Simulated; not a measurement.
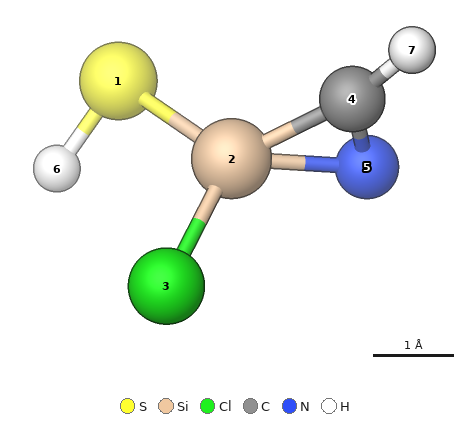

*The starting structure (ball-and-stick view, seen at a tilt; atoms are numbered from 1 in the order of the input).*

Bond lengths as drawn: Cl–Si 2.03 Å, C–H 1.09 Å, C–N 1.29 Å, C–Si 1.75 Å, H–S 1.34 Å, N–Si 1.76 Å and S–Si 2.10 Å.

Run report: CH2ClNSSi, molecular dynamics (part 1 of 2)

- system: CH2ClNSSi
- method: RKS BLYP-d3bjatm/6-31G*

The geometry comes from this level: PBE0-D4/def2-TZVP. Figures and captions count atoms from 1; the log counts them from 0 in places.

### Input file
```yaml
crystal:
  periodic: [false, false, false]
  atoms:
    - {symbol: S, position_ang: [-1.851986, 0.115539, 0.930609]}
    - {symbol: Si, position_ang: [0.059711, -0.213005, 0.123148]}
    - {symbol: Cl, position_ang: [0.946086, -1.839559, 0.956201]}
    - {symbol: C, position_ang: [0.946361, 1.012523, -0.765370]}
    - {symbol: N, position_ang: [0.422377, 0.140151, -1.561220]}
    - {symbol: H, position_ang: [-2.010697, -1.167833, 1.297753]}
    - {symbol: H, position_ang: [1.549248, 1.884084, -1.026921]}
basis:
  gaussian: {orbitals: "6-31G*"}
hamiltonian: {xc: {name: BLYP}, dispersion: d3bjatm}
md: {timestep: 1 fs, n_steps: 30, ensemble: nve, temperature: 700, initial_velocities: maxwell_boltzmann, seed: 954}
```

Launch command:
```bash
dft run in.yaml --threads 2 --pin off --events-out ev --progress --plain --max-ram 4352MiB
```

### The program's output
```
Functional definition: BLYP
  name "BLYP"
  cite "Becke, Phys. Rev. A 38, 3098 (1988) doi:10.1103/PhysRevA.38.3098"
  cite "Lee, Yang & Parr, Phys. Rev. B 37, 785 (1988) doi:10.1103/PhysRevB.37.785"
  parameter beta = 0.0042
  parameter a = 0.04918
  parameter b = 0.132
  parameter c = 0.2533
  parameter d = 0.349
  exchange = b88_x(beta = beta)
  correlation = lyp_c(a = a, b = b, c = c, d = d)
1066 factors; their error is unknown
mean field evaluation 1: about -33785.1333 eV, gradient 5.7e1 eV
mean field evaluation 2: about -33708.4961 eV, gradient 1.5e2 eV
mean field evaluation 4: about -33792.1018 eV, gradient 2.0e1 eV
mean field evaluation 8: about -33792.9741 eV, gradient 1.1e-1 eV
mean field evaluation 16: about -33792.8992 eV, gradient 2.2e-3 eV
mean field -33792.89917756 eV, -1241.8661391255 hartree, gradient 1.3e-5 eV, S^2 0.000000; 0 other end points of the search recorded, 0 dependent functions left out
the calculation of the forces begins
reference -33792.89950075 eV, -1241.8661510026 hartree; 31, 31 occupied and 60, 60 virtual orbitals, 1066 factors
md step     0: t =     0.00 fs  T =   700.0 K  F+E_penalty+E_count = -33793.40677406 eV  E_kin = 0.452410 eV  conserved = -33792.95436406 eV  (29 SCF iters)
these checks for a lower state are left out or cut short: starts, cluster_reference, orbital_swaps, neighbouring_geometries, increment
1066 factors; their error is unknown
mean field -33792.89476587 eV, -1241.8659769989 hartree, gradient 8.7e-6 eV, S^2 0.000000; 0 other end points of the search recorded, 0 dependent functions left out
the calculation of the forces begins
reference -33792.89509028 eV, -1241.8659889208 hartree; 31, 31 occupied and 60, 60 virtual orbitals, 1066 factors
md step     1: t =     1.00 fs  T =   692.8 K  F+E_penalty+E_count = -33793.40208582 eV  E_kin = 0.447734 eV  conserved = -33792.95435184 eV  (31 SCF iters, 3 dispersion substeps)
[... from here on the SCF iterations and repeated set-up lines of each step are left out, up to the last step ...]
md step     2: t =     2.00 fs  T =   653.6 K  F+E_penalty+E_count = -33793.37570341 eV  E_kin = 0.422390 eV  conserved = -33792.95331341 eV  (31 SCF iters, 3 dispersion substeps)
md step     3: t =     3.00 fs  T =   605.0 K  F+E_penalty+E_count = -33793.34338962 eV  E_kin = 0.391032 eV  conserved = -33792.95235728 eV  (31 SCF iters, 3 dispersion substeps)
md step     4: t =     4.00 fs  T =   569.5 K  F+E_penalty+E_count = -33793.32020094 eV  E_kin = 0.368041 eV  conserved = -33792.95215970 eV  (32 SCF iters, 3 dispersion substeps)
md step     5: t =     5.00 fs  T =   551.6 K  F+E_penalty+E_count = -33793.30932729 eV  E_kin = 0.356486 eV  conserved = -33792.95284115 eV  (31 SCF iters, 3 dispersion substeps)
md step     6: t =     6.00 fs  T =   536.2 K  F+E_penalty+E_count = -33793.30040675 eV  E_kin = 0.346574 eV  conserved = -33792.95383264 eV  (32 SCF iters, 3 dispersion substeps)
md step     7: t =     7.00 fs  T =   503.4 K  F+E_penalty+E_count = -33793.27923429 eV  E_kin = 0.325342 eV  conserved = -33792.95389234 eV  (31 SCF iters, 3 dispersion substeps)
md step     8: t =     8.00 fs  T =   454.6 K  F+E_penalty+E_count = -33793.24628881 eV  E_kin = 0.293817 eV  conserved = -33792.95247156 eV  (33 SCF iters, 3 dispersion substeps)
md step     9: t =     9.00 fs  T =   419.6 K  F+E_penalty+E_count = -33793.22258969 eV  E_kin = 0.271179 eV  conserved = -33792.95141100 eV  (33 SCF iters, 3 dispersion substeps)
md step    10: t =    10.00 fs  T =   419.2 K  F+E_penalty+E_count = -33793.22320808 eV  E_kin = 0.270953 eV  conserved = -33792.95225552 eV  (33 SCF iters, 3 dispersion substeps)
md step    11: t =    11.00 fs  T =   438.5 K  F+E_penalty+E_count = -33793.23668932 eV  E_kin = 0.283406 eV  conserved = -33792.95328351 eV  (33 SCF iters, 3 dispersion substeps)
md step    12: t =    12.00 fs  T =   455.4 K  F+E_penalty+E_count = -33793.24740036 eV  E_kin = 0.294298 eV  conserved = -33792.95310271 eV  (32 SCF iters, 3 dispersion substeps)
md step    13: t =    13.00 fs  T =   469.9 K  F+E_penalty+E_count = -33793.25617203 eV  E_kin = 0.303666 eV  conserved = -33792.95250571 eV  (31 SCF iters, 3 dispersion substeps)
md step    14: t =    14.00 fs  T =   493.5 K  F+E_penalty+E_count = -33793.27130854 eV  E_kin = 0.318979 eV  conserved = -33792.95232968 eV  (32 SCF iters, 3 dispersion substeps)
md step    15: t =    15.00 fs  T =   530.9 K  F+E_penalty+E_count = -33793.29581877 eV  E_kin = 0.343144 eV  conserved = -33792.95267503 eV  (32 SCF iters, 3 dispersion substeps)
md step    16: t =    16.00 fs  T =   574.2 K  F+E_penalty+E_count = -33793.32452806 eV  E_kin = 0.371099 eV  conserved = -33792.95342953 eV  (32 SCF iters, 3 dispersion substeps)
md step    17: t =    17.00 fs  T =   605.8 K  F+E_penalty+E_count = -33793.34580818 eV  E_kin = 0.391537 eV  conserved = -33792.95427162 eV  (32 SCF iters, 3 dispersion substeps)
md step    18: t =    18.00 fs  T =   608.3 K  F+E_penalty+E_count = -33793.34751223 eV  E_kin = 0.393157 eV  conserved = -33792.95435516 eV  (29 SCF iters, 3 dispersion substeps)
md step    19: t =    19.00 fs  T =   582.7 K  F+E_penalty+E_count = -33793.32970118 eV  E_kin = 0.376584 eV  conserved = -33792.95311757 eV  (32 SCF iters, 3 dispersion substeps)
md step    20: t =    20.00 fs  T =   555.1 K  F+E_penalty+E_count = -33793.31077965 eV  E_kin = 0.358771 eV  conserved = -33792.95200853 eV  (32 SCF iters, 3 dispersion substeps)
md step    21: t =    21.00 fs  T =   546.3 K  F+E_penalty+E_count = -33793.30591187 eV  E_kin = 0.353053 eV  conserved = -33792.95285924 eV  (32 SCF iters, 3 dispersion substeps)
md step    22: t =    22.00 fs  T =   539.5 K  F+E_penalty+E_count = -33793.30295897 eV  E_kin = 0.348671 eV  conserved = -33792.95428766 eV  (33 SCF iters, 3 dispersion substeps)
md step    23: t =    23.00 fs  T =   505.9 K  F+E_penalty+E_count = -33793.28107890 eV  E_kin = 0.326956 eV  conserved = -33792.95412296 eV  (33 SCF iters, 3 dispersion substeps)
md step    24: t =    24.00 fs  T =   446.7 K  F+E_penalty+E_count = -33793.24137849 eV  E_kin = 0.288678 eV  conserved = -33792.95270085 eV  (32 SCF iters, 3 dispersion substeps)
md step    25: t =    25.00 fs  T =   390.5 K  F+E_penalty+E_count = -33793.20399614 eV  E_kin = 0.252365 eV  conserved = -33792.95163124 eV  (32 SCF iters, 3 dispersion substeps)
md step    26: t =    26.00 fs  T =   360.5 K  F+E_penalty+E_count = -33793.18481051 eV  E_kin = 0.232962 eV  conserved = -33792.95184887 eV  (32 SCF iters, 3 dispersion substeps)
md step    27: t =    27.00 fs  T =   352.2 K  F+E_penalty+E_count = -33793.18070062 eV  E_kin = 0.227626 eV  conserved = -33792.95307503 eV  (33 SCF iters, 3 dispersion substeps)
md step    28: t =    28.00 fs  T =   338.9 K  F+E_penalty+E_count = -33793.17327899 eV  E_kin = 0.219044 eV  conserved = -33792.95423548 eV  (34 SCF iters, 3 dispersion substeps)
md step    29: t =    29.00 fs  T =   296.4 K  F+E_penalty+E_count = -33793.14565501 eV  E_kin = 0.191569 eV  conserved = -33792.95408634 eV  (33 SCF iters, 3 dispersion substeps)
these checks for a lower state are left out or cut short: starts, cluster_reference, orbital_swaps, neighbouring_geometries, increment
1066 factors; their error is unknown
mean field -33792.62359120 eV, -1241.8560115136 hartree, gradient 1.2e-5 eV, S^2 0.000000; 0 other end points of the search recorded, 0 dependent functions left out
the calculation of the forces begins
reference -33792.62392100 eV, -1241.8560236337 hartree; 31, 31 occupied and 60, 60 virtual orbitals, 1066 factors
1066 factors; their error is unknown
mean field evaluation 256: about -33790.1053 eV, gradient 3.0e1 eV
mean field -33792.62359120 eV, -1241.8560115136 hartree, gradient 2.8e-5 eV, S^2 0.000000; 1 other end points of the search recorded, 0 dependent functions left out
the calculation of the forces begins
reference -33792.62392100 eV, -1241.8560236337 hartree; 31, 31 occupied and 60, 60 virtual orbitals, 1066 factors
md step    30: t =    30.00 fs  T =   230.3 K  F+E_penalty+E_count = -33793.10120945 eV  E_kin = 0.148830 eV  conserved = -33792.95237950 eV  (31 SCF iters, 3 dispersion substeps)
```

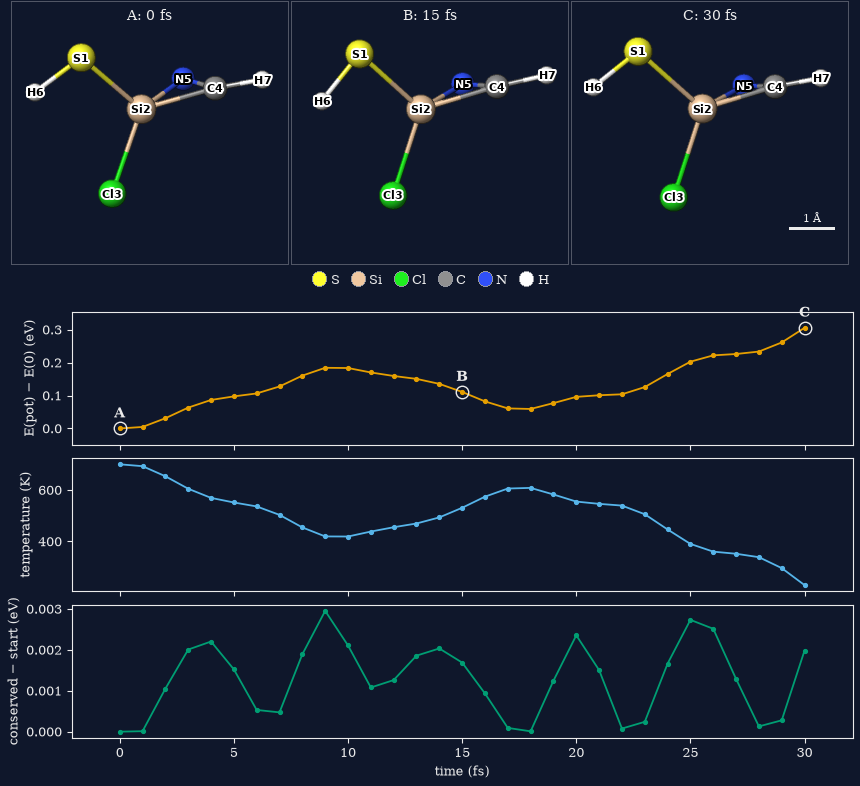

*Frames of the molecular dynamics (ball-and-stick, seen at a tilt) above the curves, on which the letters mark them.*

The trajectory kept here has 31 frames over 30 fs. The temperature starts at 700 K, ranges from 230 to 700 K and averages 467 K over the second half. The potential energy ends 0.306 eV above its first value. The conserved quantity stays within 0.003 eV. After an unweighted best fit of the last frame on the first, the root-mean-square displacement is 0.29 Å, and H6 has moved furthest (0.54 Å).

```
Total energy: -33793.10153926 eV, -1241.8735757807 hartree
Atom 0 at    -2.010327     0.172274     0.935405 Å, force     0.144977    -0.068507    -0.042632 eV/Å
Atom 1 at     0.056758    -0.133885     0.207114 Å, force    -0.014666    -1.703741     0.185643 eV/Å
Atom 2 at     1.051278    -1.919453     0.887988 Å, force    -0.553491     0.873806     0.085544 eV/Å
Atom 3 at     0.925155     1.020382    -0.805970 Å, force    -0.392660    -1.125355    -0.369019 eV/Å
Atom 4 at     0.562322     0.012301    -1.585327 Å, force    -0.417496     1.012122     1.133611 eV/Å
Atom 5 at    -2.229011    -0.706277     1.991860 Å, force     0.620563     0.157437    -0.603635 eV/Å
Atom 6 at     1.494518     1.906315    -0.995298 Å, force     0.612773     0.854239    -0.389512 eV/Å
Dipole moment:    -0.081405     0.299264     0.358540 e Å
```

### Trajectory as extended XYZ (Å, eV, eV/Å), 31 frames, from step=0 to step=30
```
7
Properties=species:S:1:pos:R:3:forces:R:3 step=0 time_fs=0.0 energy=-33793.40677 temperature=700.0
S    -1.8520    0.1155    0.9306   -0.5478   0.5240   0.1307
Si    0.0597   -0.2130    0.1231   -0.1870   0.0595   0.5891
Cl    0.9461   -1.8396    0.9562    0.4347  -0.7166   0.3381
C     0.9464    1.0125   -0.7654    0.5457   0.8765   0.4951
N     0.4224    0.1402   -1.5612   -0.2810  -0.6092  -1.6155
H    -2.0107   -1.1678    1.2978   -0.1689  -0.4362   0.1464
H     1.5492    1.8841   -1.0269    0.2043   0.3020  -0.0838
7
Properties=species:S:1:pos:R:3:forces:R:3 step=1 time_fs=1.0 energy=-33793.40209 temperature=692.8
S    -1.8583    0.1196    0.9303   -0.4458   0.1451   0.1784
Si    0.0588   -0.2139    0.1261   -0.1930   0.2160   0.5645
Cl    0.9491   -1.8411    0.9525    0.4211  -0.7078   0.3642
C     0.9447    1.0155   -0.7651    0.9735   1.4158   0.1918
N     0.4282    0.1339   -1.5553   -0.3150  -0.6297  -1.6206
H    -1.9664   -1.1766    1.3121   -0.2180  -0.1530   0.1072
H     1.5608    1.8978   -1.0664   -0.2228  -0.2864   0.2145
7
Properties=species:S:1:pos:R:3:forces:R:3 step=2 time_fs=2.0 energy=-33793.37570 temperature=653.6
S    -1.8647    0.1236    0.9300   -0.3308  -0.2888   0.2548
Si    0.0579   -0.2148    0.1292   -0.1834   0.3804   0.5008
Cl    0.9523   -1.8429    0.9488    0.4075  -0.6960   0.3892
C     0.9438    1.0196   -0.7647    1.2125   1.6671  -0.1399
N     0.4339    0.1272   -1.5505   -0.3000  -0.5626  -1.5254
H    -1.9241   -1.1869    1.3274   -0.2787   0.1921   0.0409
H     1.5703    1.9087   -1.1039   -0.5271  -0.6922   0.4796
7
Properties=species:S:1:pos:R:3:forces:R:3 step=3 time_fs=3.0 energy=-33793.34339 temperature=605.0
S    -1.8713    0.1276    0.9298   -0.1993  -0.6826   0.3325
Si    0.0569   -0.2155    0.1326   -0.1512   0.5580   0.3945
Cl    0.9556   -1.8448    0.9453    0.3932  -0.6811   0.4131
C     0.9439    1.0250   -0.7645    1.2279   1.5858  -0.4349
N     0.4393    0.1201   -1.5468   -0.2464  -0.4199  -1.3464
H    -1.8846   -1.1953    1.3432   -0.3551   0.5053  -0.0259
H     1.5747    1.9130   -1.1367   -0.6691  -0.8656   0.6672
7
Properties=species:S:1:pos:R:3:forces:R:3 step=4 time_fs=4.0 energy=-33793.32020 temperature=569.5
S    -1.8779    0.1313    0.9297   -0.0587  -0.9736   0.3903
Si    0.0558   -0.2161    0.1360   -0.0943   0.7483   0.2486
Cl    0.9590   -1.8469    0.9418    0.3772  -0.6625   0.4352
C     0.9450    1.0317   -0.7645    1.0325   1.1972  -0.6451
N     0.4446    0.1127   -1.5440   -0.1692  -0.2238  -1.1100
H    -1.8484   -1.1989    1.3586   -0.4401   0.7242  -0.0726
H     1.5727    1.9091   -1.1632   -0.6473  -0.8099   0.7536
7
Properties=species:S:1:pos:R:3:forces:R:3 step=5 time_fs=5.0 energy=-33793.30933 temperature=551.6
S    -1.8845    0.1348    0.9298    0.0791  -1.1325   0.4149
Si    0.0547   -0.2163    0.1396   -0.0155   0.9442   0.0735
Cl    0.9625   -1.8492    0.9385    0.3577  -0.6390   0.4549
C     0.9469    1.0394   -0.7651    0.6476   0.5408  -0.7308
N     0.4498    0.1051   -1.5419   -0.0831   0.0009  -0.8459
H    -1.8165   -1.1956    1.3734   -0.5220   0.8190  -0.0866
H     1.5645    1.8974   -1.1824   -0.4638  -0.5334   0.7199
7
Properties=species:S:1:pos:R:3:forces:R:3 step=6 time_fs=6.0 energy=-33793.30041 temperature=536.2
S    -1.8911    0.1379    0.9299    0.2030  -1.1508   0.3983
Si    0.0536   -0.2163    0.1431    0.0776   1.1325  -0.1147
Cl    0.9661   -1.8517    0.9353    0.3333  -0.6089   0.4711
C     0.9494    1.0475   -0.7663    0.1033  -0.3325  -0.6676
N     0.4549    0.0976   -1.5405    0.0010   0.2324  -0.5813
H    -1.7895   -1.1844    1.3874   -0.5896   0.7806  -0.0604
H     1.5519    1.8805   -1.1948   -0.1285  -0.0533   0.5546
7
Properties=species:S:1:pos:R:3:forces:R:3 step=7 time_fs=7.0 energy=-33793.27923 temperature=503.4
S    -1.8976    0.1407    0.9302    0.3041  -1.0320   0.3353
Si    0.0525   -0.2159    0.1467    0.1738   1.2961  -0.2964
Cl    0.9697   -1.8543    0.9323    0.3024  -0.5707   0.4824
C     0.9519    1.0553   -0.7680   -0.5268  -1.3129  -0.4768
N     0.4600    0.0902   -1.5394    0.0762   0.4547  -0.3381
H    -1.7682   -1.1657    1.4008   -0.6333   0.6123   0.0099
H     1.5381    1.8632   -1.2018    0.3037   0.5525   0.2837
7
Properties=species:S:1:pos:R:3:forces:R:3 step=8 time_fs=8.0 energy=-33793.24629 temperature=454.6
S    -1.9040    0.1432    0.9306    0.3766  -0.7915   0.2248
Si    0.0515   -0.2150    0.1501    0.2606   1.4171  -0.4515
Cl    0.9735   -1.8571    0.9293    0.2647  -0.5236   0.4879
C     0.9540    1.0621   -0.7701   -1.0834  -2.1757  -0.2633
N     0.4651    0.0832   -1.5386    0.1386   0.6561  -0.1324
H    -1.7529   -1.1412    1.4143   -0.6469   0.3299   0.1240
H     1.5271    1.8512   -1.2062    0.6899   1.0876   0.0105
```

Run time: the run behind this (7 atoms in its input) needed 52 s of wall time on 2 threads of Arm Neoverse V1. The host was shared with other jobs. The program was a development build.
